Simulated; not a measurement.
# Dopants and impurities in CaF₂

Foreign atoms in CaF₂ (Fm3̄m): Ge on a Ca site (Ge_Ca); Ga on a Ca site (Ga_Ca); Cs on a Ca site (Cs_Ca); Be on a Ca site (Be_Ca); Tl on a Ca site (Tl_Ca); Ag on a Ca site (Ag_Ca). All were run with PBEsol. Each line is the lowest formation energy of one defect, its slope the charge, its dots the transition levels. Chemical potentials are those of the pure elements.

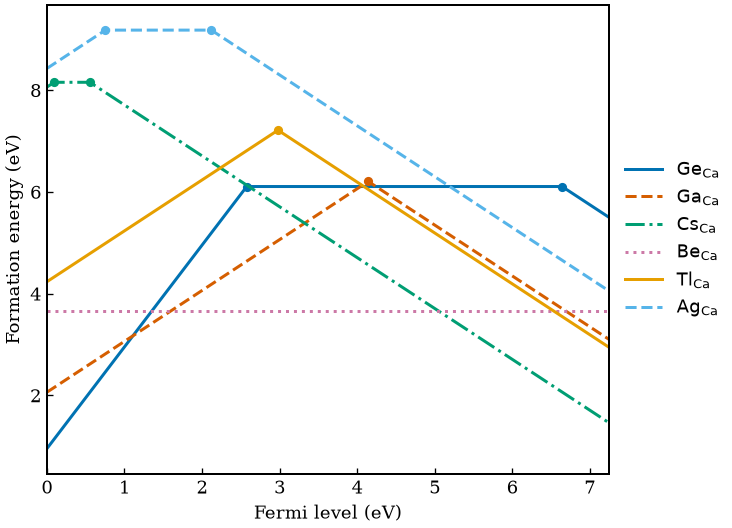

Ge_Ca, Ga_Ca, Tl_Ca and Ag_Ca can act either way, depending on the Fermi level.

```
defect  charge states  transition levels above the valence edge (eV)
 Ge_Ca       +2 to −1                  +2/0 at 2.58 and 0/−1 at 6.64
 Ga_Ca       +1 to −1                                  +1/−1 at 4.14
 Cs_Ca       +1 to −1                  +1/0 at 0.09 and 0/−1 at 0.55
 Be_Ca        0 to −1                             none, 0 throughout
 Tl_Ca       +1 to −1                                  +1/−1 at 2.98
 Ag_Ca       +1 to −1                  +1/0 at 0.75 and 0/−1 at 2.12
```

Charged states carry finite-size corrections of up to 0.62 eV. Levels within about 0.2 eV of a band edge can't be told from shallow ones in a cell of 81 atoms. The gap of 7.25 eV is that of PBEsol, which is as a rule too small; with a hybrid functional levels can move by an eV or more too. Compounds of the foreign elements can set lower chemical potentials, which raises each defect's energy by an amount of its own and leaves its levels alone; so compare slopes and levels rather than heights.

Unless a measurement is named, the values are calculated.

Measured cost of this study's runs, whether or not they are used above, on shared hosts:

| run | level | formula | atoms | charge | k-mesh | cutoff | hardware | runs | wall time |
| --- | --- | --- | --- | --- | --- | --- | --- | --- | --- |
| relaxation of atoms | PBEsol, spin-polarised | Ca26GeF54; CsCa26F54 | 81 | -1 to +2 | 1×1×1 | 420 eV | 4 threads of Arm Neoverse V2 | 5 | 3.9 to 14 min each |
| relaxation of atoms | PBEsol | Ca26GeF54; CaF2; CsCa26F54 | various | -1 to +2 | 1×1×1 | 420 eV | 4 threads of Arm Neoverse V2 | 6 | 23 s to 4.8 min each |
| SCF and bands | PBEsol | CaF2 | 3 | 0 | 9×9×9 | 420 eV | 4 threads of Arm Neoverse V2 | 4 | 0.85 to 0.88 s each |
| SCF and fields at the nuclei, from a saved state | PBEsol, spin-polarised | Ca26GeF54; CsCa26F54 | 81 | -1 to +2 | 2×2×2 | 420 eV | 4 threads of Arm Neoverse V2 | 5 | 4.8 to 5.9 min each |
| SCF, from a saved state | PBEsol | Ca26GeF54; CsCa26F54 | 81 | -1 to +2 | 2×2×2 | 420 eV | 4 threads of Arm Neoverse V2 | 8 | 2.1 to 2.5 min each |
| SCF | PBEsol | CaF2 | 81 | 0 | 2×2×2 | 420 eV | 4 threads of Arm Neoverse V2 | 2 | 37 to 40 s each |
| place-levels (post-processing) | PBEsol | Ca26GeF54; CsCa26F54 | 81 | 0 | – | – | 4 threads of Arm Neoverse V2 | 2 | 0.53 to 0.68 s each |
| relaxation of atoms | PBEsol | Ca26GaF54; CaF2 | various | -1 to +1 | 1×1×1 | 420 eV | 4 threads of Intel Xeon Platinum 8259CL at 2.50GHz (Skylake/Cascade Lake) | 3 | 34 s to 3.7 min each |
| relaxation of atoms | PBEsol, spin-polarised | Ca26GaF54 | 81 | 0 | 1×1×1 | 420 eV | 4 threads of Intel Xeon Platinum 8259CL at 2.50GHz (Skylake/Cascade Lake) | 1 | 3.5 min |
| SCF and bands | PBEsol | CaF2 | 3 | 0 | 9×9×9 | 420 eV | 4 threads of Intel Xeon Platinum 8259CL at 2.50GHz (Skylake/Cascade Lake) | 2 | 2 s each |
| SCF, from a saved state | PBEsol | Ca26GaF54 | 81 | -1 to +1 | 2×2×2 | 420 eV | 4 threads of Intel Xeon Platinum 8259CL at 2.50GHz (Skylake/Cascade Lake) | 2 | 2.7 to 2.9 min each |
| SCF, from a saved state | PBEsol, spin-polarised | Ca26GaF54 | 81 | 0 | 2×2×2 | 420 eV | 4 threads of Intel Xeon Platinum 8259CL at 2.50GHz (Skylake/Cascade Lake) | 2 | 6.9 to 7.2 min each |
| SCF and fields at the nuclei, from a saved state | PBEsol, spin-polarised | Ca26GaF54 | 81 | 0 | 2×2×2 | 420 eV | 4 threads of Intel Xeon Platinum 8259CL at 2.50GHz (Skylake/Cascade Lake) | 1 | 6.4 min |
| SCF | PBEsol | CaF2 | 81 | 0 | 2×2×2 | 420 eV | 4 threads of Intel Xeon Platinum 8259CL at 2.50GHz (Skylake/Cascade Lake) | 1 | 53 s |
| place-levels (post-processing) | PBEsol | Ca26GaF54 | 81 | 0 | – | – | 4 threads of Intel Xeon Platinum 8259CL at 2.50GHz (Skylake/Cascade Lake) | 1 | 0.99 s |
| SCF, from a saved state | PBEsol, spin-polarised | CsCa26F54 | 81 | 0 | 2×2×2 | 420 eV | 4 threads of Arm Neoverse V2 | 3 | 5.8 to 7.5 min each |
| relaxation of atoms | PBEsol, spin-polarised | Ca26BeF54; Ca26TlF54 | 81 | -1 to +1 | 1×1×1 | 420 eV | 4 threads of Arm Neoverse V1 | 4 | 3.5 to 23 min each |
| relaxation of atoms | PBEsol | Ca26BeF54; CaF2; Ca26TlF54 | 81 | -1 to +1 | 1×1×1 | 420 eV | 4 threads of Arm Neoverse V1 | 5 | 28 s to 5.3 min each |
| SCF and bands | PBEsol | CaF2 | 3 | 0 | 9×9×9 | 420 eV | 4 threads of Arm Neoverse V1 | 4 | 1 to 1.1 s each |
| SCF and fields at the nuclei, from a saved state | PBEsol, spin-polarised | Ca26BeF54; Ca26TlF54 | 81 | -1 to +1 | 2×2×2 | 420 eV | 4 threads of Arm Neoverse V1 | 4 | 5.7 to 7 min each |
| SCF, from a saved state | PBEsol | Ca26BeF54; Ca26TlF54 | 81 | -1 to +1 | 2×2×2 | 420 eV | 4 threads of Arm Neoverse V1 | 5 | 2.5 to 2.8 min each |
| SCF | PBEsol | CaF2 | 81 | 0 | 2×2×2 | 420 eV | 4 threads of Arm Neoverse V1 | 2 | 45 to 47 s each |
| place-levels (post-processing) | PBEsol | Ca26BeF54; Ca26TlF54 | 81 | 0 | – | – | 4 threads of Arm Neoverse V1 | 2 | 0.51 to 0.69 s each |
| SCF, from a saved state | PBEsol, spin-polarised | Ca26TlF54 | 81 | 0 | 2×2×2 | 420 eV | 4 threads of Arm Neoverse V1 | 3 | 7.1 to 7.2 min each |
| relaxation of atoms | PBEsol | Ca26AgF54; CaF2 | various | -1 to +1 | 1×1×1 | 420 eV | 8 threads of Arm Neoverse V2 | 3 | 13 s to 1.9 min each |
| relaxation of atoms | PBEsol, spin-polarised | Ca26AgF54 | 81 | 0 to +1 | 1×1×1 | 420 eV | 8 threads of Arm Neoverse V2 | 2 | 3.6 to 4.3 min each |
| SCF and bands | PBEsol | CaF2 | 3 | 0 | 9×9×9 | 420 eV | 8 threads of Arm Neoverse V2 | 2 | 0.72 to 0.75 s each |
| SCF, from a saved state | PBEsol | Ca26AgF54 | 81 | -1 to +1 | 2×2×2 | 420 eV | 8 threads of Arm Neoverse V2 | 2 | 65 to 72 s each |
| SCF, from a saved state | PBEsol, spin-polarised | Ca26AgF54 | 81 | 0 | 2×2×2 | 420 eV | 8 threads of Arm Neoverse V2 | 3 | 3.1 to 4.6 min each |
| SCF and fields at the nuclei, from a saved state | PBEsol, spin-polarised | Ca26AgF54 | 81 | 0 to +1 | 2×2×2 | 420 eV | 8 threads of Arm Neoverse V2 | 2 | 2.1 to 2.6 min each |
| SCF | PBEsol | CaF2 | 81 | 0 | 2×2×2 | 420 eV | 8 threads of Arm Neoverse V2 | 1 | 22 s |
| place-levels (post-processing) | PBEsol | Ca26AgF54 | 81 | 0 | – | – | 8 threads of Arm Neoverse V2 | 1 | 0.62 s |

Each time is that of one step. Some steps read the files of earlier runs, which need not all be listed here.
